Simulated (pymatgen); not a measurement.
# MgRh: X-ray and neutron lines compared

MgRh in the cubic space group Pm3̄m; a = 3.099 Å. Both patterns were computed from this one structure by kinematic theory, for X-rays of 0.7293 Å and neutrons of 2.0775 Å (nuclear scattering alone). The axis Q = 4π sin θ/λ doesn’t depend on the wavelength, so lines of the same planes stand at the same place.

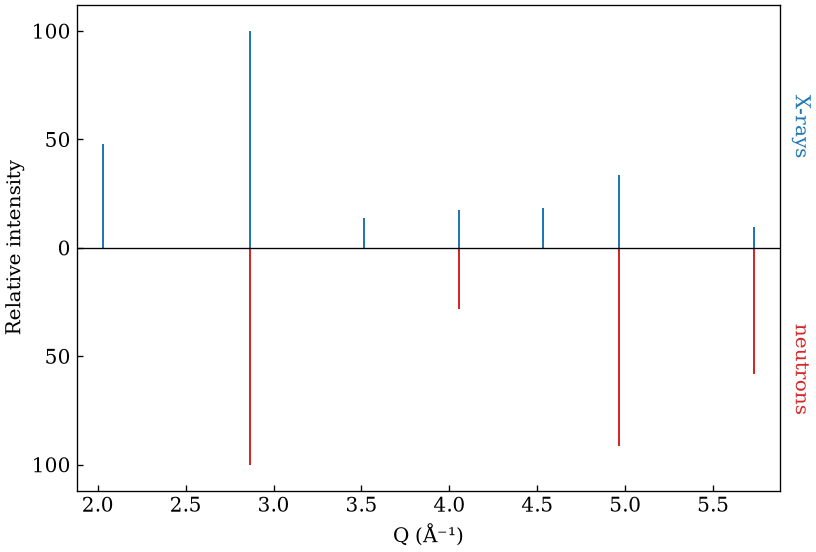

(110), at d = 2.192 Å, is the strongest line with both in the range shown. (211) goes from 34 % with X-rays to 91 % with neutrons. X-rays scatter from electrons, so Rh with 45 of them outweighs Mg with 12, and the atoms' scattering falls off towards high Q. Neutrons scatter from nuclei, without such a fall-off, and with scattering lengths that have nothing to do with the number of electrons: 5.9 fm for Rh and 5.4 fm for Mg. The X-ray pattern was computed with B factors of 0.4 to 0.7 Å², the neutron pattern with B factors of 0.4 to 0.7 Å². Both patterns are scaled to their strongest line in the range shown; lines under about 1 % are missing.

Measured cost of the runs behind these results (pymatgen, MgRh), all on 1 thread of Arm Neoverse V1, shared host:

| run | wall time |
| --- | --- |
| X-ray powder pattern | 1.5 s |
| neutron powder pattern | 1.4 s |
